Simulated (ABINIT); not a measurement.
# BeS (F-43m): G0W0 in ABINIT against the bands in the screening

Wanted: the cheapest bands in the screening that holds the gap of BeS (F-43m).

Program: ABINIT 10.8.3. Level of theory: PBE and many-body steps on it, plane waves. Results are calculated unless marked as measured.

The database entry behind the starting cell differs from later determinations by our own check (0.1 to 0.3 % short, probably kX units), so it need not match the best structure at ambient conditions.

## Step 1: The starting structure

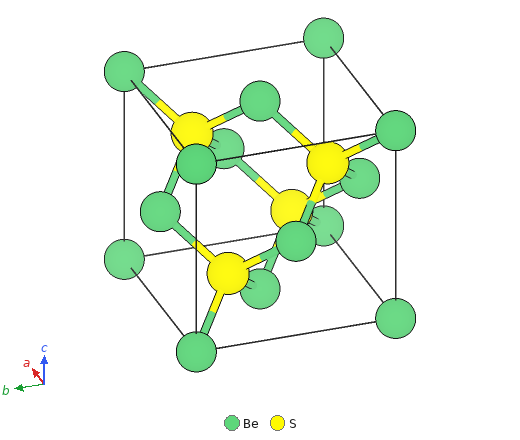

The cell as given, from a free direction (beryllium green, sulfur yellow). This picture shows the conventional cell, with its axes. Bonds to atoms that aren't drawn are left out. Some periodic images of atoms are drawn too.

The cell and positions come from the Crystallography Open Database and are kept as given unless a step says otherwise.

## Step 2: Screening, 4×4×4 mesh, 13 bands, screening to 130.6 eV

This step: ABINIT 10.8.3; RPA screening on PBE, plane waves, norm-conserving pseudopotentials.

The RPA dielectric matrix is built and inverted for each q.

run.abi

```
acell 3*1.0 Angstrom
rprim 
  0.000000000000 2.425000000000 2.425000000000
  2.425000000000 -0.000000000000 2.425000000000
  2.425000000000 2.425000000000 -0.000000000000
ntypat 2
znucl 4 16
natom 2
typat 1 2
xred 
  0.000000000000 0.000000000000 0.000000000000
  0.250000000000 0.250000000000 0.250000000000
pp_dirpath "pseudos"
pseudos "Be.upf, S.upf"
ecut 38
ngkpt 4 4 4
nshiftk 1
shiftk 0 0 0
kptopt 1
chksymbreak 0
istwfk *1
occopt 1
irdwfk 1
optdriver 3
nband 13
ecuteps 4.8
inclvkb 2
awtr 1
symchi 1
indata_prefix "in"
outdata_prefix "out"
tmpdata_prefix "tmp"
```

Launch:

```bash
$ OMP_NUM_THREADS=1 mpirun -n 4 abinit run.abi > log
```

Output:

```text
.Version 10.8.3 of ABINIT. v10.8.2 released Aug 2026.

 Symmetries : space group F-4 3 m (#216); Bravais cF (face-center cubic)
[... echo of the input left out ...]
== DATASET  1 ==================================================================
-   mpi_nproc: 4, omp_nthreads: 1 (-1 if OMP is not activated)

--- !DatasetInfo
iteration_state: {dtset: 1, }
dimensions: {natom: 2, nkpt: 8, mband: 13, nsppol: 1, nspinor: 1, nspden: 1, mpw: 2180, }
cutoff_energies: {ecut:  38.0, pawecutdg:  -1.0, }
electrons: {nelect:   1.00000000E+01, charge:   0.00000000E+00, occopt:   1.00000000E+00, tsmear:   1.00000000E-02, }

 SCREENING: Calculation of the susceptibility and dielectric matrices

 Based on a program developped by R.W. Godby, V. Olevano, G. Onida, and L. Reining.
 Incorporated in ABINIT by V. Olevano, G.-M. Rignanese, and M. Torrent.
.Using double precision arithmetic ; gwpc =  8

[... cell and pseudopotentials left out ...]
--------------------------------------------------------------------------------

 ==== K-mesh for the wavefunctions ====
 Number of points in the irreducible wedge :     8
[... list of points left out ...]
 Together with 24 symmetry operations and time-reversal symmetry
 yields    64 points in the full Brillouin Zone.

 ==== Q-mesh for the screening function ====
 Number of points in the irreducible wedge :     8
[... list of points left out ...]
 Together with 24 symmetry operations and time-reversal symmetry
 yields    64 points in the full Brillouin Zone.

 setmesh: FFT mesh size selected  =    25x   25x   25
          total number of points  =        15625

 vcoul_init : cutoff-mode = AUXILIARY_FUNCTION
 q-points for optical limit:   1
     1)      0.000010    0.000020    0.000030

- screening: taking advantage of time-reversal symmetry
- Maximum band index for partially occupied states nbvw = 5
- Remaining bands to be divided among processors   nbcw = 8
- Number of bands treated by each node ~2

 Number of electrons calculated from density =   10.0000; Expected =   10.0000
 average of density, n =  0.051956
 r_s =    1.6625
 omega_plasma =   21.9874 [eV]

 calculating chi0 at frequencies [eV] :
  1    0.000000E+00    0.000000E+00
  2    0.000000E+00    2.198744E+01

--------------------------------------------------------------------------------
  q-point number  1        q = ( 0.000000, 0.000000, 0.000000) [r.l.u.]
--------------------------------------------------------------------------------
[... chi0 elements left out ...]
 For q-point:  0.000010 0.000020 0.000030
  dielectric constant =   5.6778
  dielectric constant without local fields =   6.6227

  Average fulfillment of the sum rule on Im[epsilon] for q-point    1 :     20.08  [%]
[... wings left out ...]
  q-point number  2        q = ( 0.250000, 0.000000, 0.000000) [r.l.u.]
--------------------------------------------------------------------------------
[... chi0 elements left out ...]
  Average fulfillment of the sum rule on Im[epsilon] for q-point    2 :     57.05  [%]

 [... 6 further q-points ...]
```

Run time: 2.3 s. Hardware: 4 MPI ranks of Arm Neoverse V1, shared host; peak memory 0.09 GiB; 9.1 s of CPU time.

This step gave:

```yaml
eps_infinity_with_local_fields_on_this_mesh_along_the_program_s_q_direction: 5.678
the_same_without_local_fields: 6.623
plasma_frequency: 21.99 eV
plane_waves_in_the_screening_matrix: 113
```

Local fields lower ε∞ by 14 %. On a Γ-centred mesh this coarse the value itself is usually too large, while a short band sum pulls it down.

## Step 3: 13 bands

The self-energy is evaluated for the states that the input lists, and the levels follow from it, in one-shot runs by the linearised quasiparticle equation.

This step: G0W0 on PBE, plane waves, norm-conserving pseudopotentials.

Edit run.abi of step 2 so:

```diff
@@ -23,8 +23,17 @@
 irdwfk 1
-optdriver 3
-nband 13
+optdriver 4
+nband 26
+gwcalctyp 0
+ecutsigx 38
+symsigma 1
+nkptgw 2
+kptgw 
+  0.0000000000 0.0000000000 0.0000000000
+  0.5000000000 0.5000000000 0.0000000000
+bdgw 
+  3 8
+  4 7
 ecuteps 4.8
-inclvkb 2
-awtr 1
-symchi 1
+irdscr 1
+ppmodel 1
 indata_prefix "in"
```

Output:

```text
.Version 10.8.3 of ABINIT. v10.8.2 released Aug 2026.

 Symmetries : space group F-4 3 m (#216); Bravais cF (face-center cubic)
[... echo of the input left out ...]
== DATASET  1 ==================================================================
-   mpi_nproc: 4, omp_nthreads: 1 (-1 if OMP is not activated)

--- !DatasetInfo
iteration_state: {dtset: 1, }
dimensions: {natom: 2, nkpt: 8, mband: 26, nsppol: 1, nspinor: 1, nspden: 1, mpw: 2180, }
cutoff_energies: {ecut:  38.0, pawecutdg:  -1.0, }
electrons: {nelect:   1.00000000E+01, charge:   0.00000000E+00, occopt:   1.00000000E+00, tsmear:   1.00000000E-02, }

 SIGMA: Calculation of the GW corrections

 Based on a program developped by R.W. Godby, V. Olevano, G. Onida, and L. Reining.
 Incorporated in ABINIT by V. Olevano, G.-M. Rignanese, and M. Torrent.
.Using double precision arithmetic ; gwpc =  8

[... cell and pseudopotentials left out ...]
--------------------------------------------------------------------------------

 ==== K-mesh for the wavefunctions ====
 Number of points in the irreducible wedge :     8
[... list of points left out ...]
 Together with 24 symmetry operations and time-reversal symmetry
 yields    64 points in the full Brillouin Zone.

 ==== Q-mesh for screening function ====
 Number of points in the irreducible wedge :     8
[... list of points left out ...]
 Together with 24 symmetry operations and time-reversal symmetry
 yields    64 points in the full Brillouin Zone.

 vcoul_init : cutoff-mode = AUXILIARY_FUNCTION
 q-points for optical limit:   1
     1)      0.000010    0.000020    0.000030
 setmesh: FFT mesh size selected  =    36x   36x   36
          total number of points  =        46656

 Number of electrons calculated from density =   10.0000; Expected =   10.0000
 average of density, n =  0.051956
 r_s =    1.6625
 omega_plasma =   21.9874 [eV]

 === KS Band Gaps ===
  >>>> For spin  1
   Minimum direct gap =   5.6639 [eV], located at k-point      :   0.0000  0.0000  0.0000
   Fundamental gap    =   3.1135 [eV], Top of valence bands at :   0.0000  0.0000  0.0000
                                       Bottom of conduction at :   0.5000  0.5000  0.0000
 SIGMA fundamental parameters:
 PLASMON POLE MODEL  1
 number of plane-waves for SigmaX                 2109
 number of plane-waves for SigmaC and W            113
 number of plane-waves for wavefunctions          2109
 number of bands                                    26
 number of independent spin polarizations            1
 number of spinorial components                      1
 number of k-points in IBZ                           8
 number of q-points in IBZ                           8
 number of symmetry operations                      24
 number of k-points in BZ                           64
 number of q-points in BZ                           64
 number of frequencies for dSigma/dE                 9
 frequency step for dSigma/dE [eV]                0.25
 number of omega for Sigma on real axis              0
 max omega for Sigma on real axis  [eV]           0.00
 zcut for avoiding poles [eV]                     0.10

 EPSILON^-1 parameters (SCR file):
 dimension of the eps^-1 matrix on file            113
 dimension of the eps^-1 matrix used               113
 number of plane-waves for wavefunctions          2109
 number of bands                                    13
 number of q-points in IBZ                           8
 number of frequencies                               2
 number of real frequencies                          1
 number of imag frequencies                          1

 matrix elements of self-energy operator (all in [eV])

 Perturbative Calculation

--- !SelfEnergy_ee
iteration_state: {dtset: 1, }
kpoint     : [   0.000,    0.000,    0.000, ]
spin       : 1
KS_gap     :    5.664
QP_gap     :    7.594
Delta_QP_KS:    1.930
data: !SigmaeeData |
     Band     E0 <VxcDFT>   SigX SigC(E0)      Z dSigC/dE  Sig(E)    E-E0       E
        3   3.822 -13.734 -16.694   2.370   0.799  -0.251 -14.205  -0.472   3.350
        4   3.822 -13.734 -16.694   2.370   0.799  -0.251 -14.205  -0.472   3.350
        5   3.822 -13.734 -16.694   2.370   0.799  -0.251 -14.205  -0.472   3.350
        6   9.486 -11.063  -5.752  -3.525   0.817  -0.225  -9.605   1.459  10.945
        7   9.486 -11.063  -5.752  -3.525   0.817  -0.225  -9.605   1.459  10.945
        8   9.486 -11.063  -5.752  -3.525   0.817  -0.225  -9.605   1.459  10.945

--- !SelfEnergy_ee
iteration_state: {dtset: 1, }
kpoint     : [   0.500,    0.500,    0.000, ]
spin       : 1
KS_gap     :    5.752
QP_gap     :    7.341
Delta_QP_KS:    1.590
data: !SigmaeeData |
     Band     E0 <VxcDFT>   SigX SigC(E0)      Z dSigC/dE  Sig(E)    E-E0       E
        4   1.183 -12.598 -16.427   2.974   0.788  -0.270 -13.271  -0.673   0.511
        5   1.183 -12.598 -16.427   2.974   0.788  -0.270 -13.271  -0.673   0.511
        6   6.935  -9.342  -5.026  -3.211   0.830  -0.204  -8.425   0.917   7.852
        7   8.740 -10.497  -5.690  -3.332   0.824  -0.214  -9.281   1.216   9.956

== END DATASET(S) ==============================================================
================================================================================

 -outvars: echo values of variables after computation  --------
           etotal      0.0000000000E+00
            nband          26
             nkpt           8
          spgroup         216
 [... the other variables as echoed above ...]

 Calculation completed.
```

Wall time 2.6 s (4 MPI ranks); peak memory 0.11 GiB.

Numbers from this step:

```
G0W0 gap on the points computed              : 4.502 eV
starting gap on the mesh                     : 3.113 eV
k of the valence top                         : 0, 0, 0
k of the conduction bottom                   : 0.5, 0.5, 0
Z at the valence top                         : 0.799
Z at the conduction bottom                   : 0.83
least direct G0W0 gap on the computed points : 7.341 eV
```

The gap on the mesh goes from 3.11 eV to 4.50 eV, a correction of +1.39 eV.

## Step 4: Screening, 4×4×4 mesh, 26 bands, screening to 130.6 eV

This step: RPA screening on PBE, plane waves, norm-conserving pseudopotentials.

Edit run.abi of step 3 so:

```diff
@@ -23,17 +23,8 @@
 irdwfk 1
-optdriver 4
+optdriver 3
 nband 26
-gwcalctyp 0
-ecutsigx 38
-symsigma 1
-nkptgw 2
-kptgw 
-  0.0000000000 0.0000000000 0.0000000000
-  0.5000000000 0.5000000000 0.0000000000
-bdgw 
-  3 8
-  4 7
 ecuteps 4.8
-irdscr 1
-ppmodel 1
+inclvkb 2
+awtr 1
+symchi 1
 indata_prefix "in"
```

Output:

```text
.Version 10.8.3 of ABINIT. v10.8.2 released Aug 2026.

 Symmetries : space group F-4 3 m (#216); Bravais cF (face-center cubic)
[... echo of the input left out ...]
== DATASET  1 ==================================================================
-   mpi_nproc: 4, omp_nthreads: 1 (-1 if OMP is not activated)

--- !DatasetInfo
iteration_state: {dtset: 1, }
dimensions: {natom: 2, nkpt: 8, mband: 26, nsppol: 1, nspinor: 1, nspden: 1, mpw: 2180, }
cutoff_energies: {ecut:  38.0, pawecutdg:  -1.0, }
electrons: {nelect:   1.00000000E+01, charge:   0.00000000E+00, occopt:   1.00000000E+00, tsmear:   1.00000000E-02, }

 SCREENING: Calculation of the susceptibility and dielectric matrices

 Based on a program developped by R.W. Godby, V. Olevano, G. Onida, and L. Reining.
 Incorporated in ABINIT by V. Olevano, G.-M. Rignanese, and M. Torrent.
.Using double precision arithmetic ; gwpc =  8

[... cell and pseudopotentials left out ...]
--------------------------------------------------------------------------------

 ==== K-mesh for the wavefunctions ====
 Number of points in the irreducible wedge :     8
[... list of points left out ...]
 Together with 24 symmetry operations and time-reversal symmetry
 yields    64 points in the full Brillouin Zone.

 ==== Q-mesh for the screening function ====
 Number of points in the irreducible wedge :     8
[... list of points left out ...]
 Together with 24 symmetry operations and time-reversal symmetry
 yields    64 points in the full Brillouin Zone.

 setmesh: FFT mesh size selected  =    25x   25x   25
          total number of points  =        15625

 vcoul_init : cutoff-mode = AUXILIARY_FUNCTION
 q-points for optical limit:   1
     1)      0.000010    0.000020    0.000030

- screening: taking advantage of time-reversal symmetry
- Maximum band index for partially occupied states nbvw = 5
- Remaining bands to be divided among processors   nbcw = 21
- Number of bands treated by each node ~5

 Number of electrons calculated from density =   10.0000; Expected =   10.0000
 average of density, n =  0.051956
 r_s =    1.6625
 omega_plasma =   21.9874 [eV]

 calculating chi0 at frequencies [eV] :
  1    0.000000E+00    0.000000E+00
  2    0.000000E+00    2.198744E+01

--------------------------------------------------------------------------------
  q-point number  1        q = ( 0.000000, 0.000000, 0.000000) [r.l.u.]
--------------------------------------------------------------------------------
[... chi0 elements left out ...]
 For q-point:  0.000010 0.000020 0.000030
  dielectric constant =   5.7326
  dielectric constant without local fields =   6.6407

  Average fulfillment of the sum rule on Im[epsilon] for q-point    1 :     47.34  [%]
[... wings left out ...]
  q-point number  2        q = ( 0.250000, 0.000000, 0.000000) [r.l.u.]
--------------------------------------------------------------------------------
[... chi0 elements left out ...]
  Average fulfillment of the sum rule on Im[epsilon] for q-point    2 :     68.97  [%]

 [... 6 further q-points ...]
```

Run time: 3.2 s. Hardware: 4 MPI ranks; peak memory 0.36 GiB.

Numbers from this step:

* ε∞ with local fields, on this mesh, along the program's q direction: 5.733
* the same without local fields: 6.641
* plasma frequency: 21.99 eV
* plane waves in the screening matrix: 113

(Part 1 of 2 ends here.)

[Paths, hosts, dates, memory and timing lines, banners, echoed tables and standing remarks are left out of the program output.]

[Logs are printed without paths, hosts, clocks, repeated set-up lines and the standing remarks that a program may print on its own settings, such as how far it seeks lower states.]

[Runs of the session that timed out or met a known fault of the program may be left out.]

[Hosts, paths, dates, database ids (printed as entryN), source tags and the programs' standing remarks are cut or masked in the printed files.]

[G0W0 gaps are taken among the corrected bands and points alone; a level outside them can change the order at an edge.]

[Where the unnamed code stands beside ABINIT at settings called matched, ABINIT's density can come from a denser mesh and the files from another edition; pairs whose starting gaps differed by over 0.03 eV were left out, so agreement reads better than it is.]
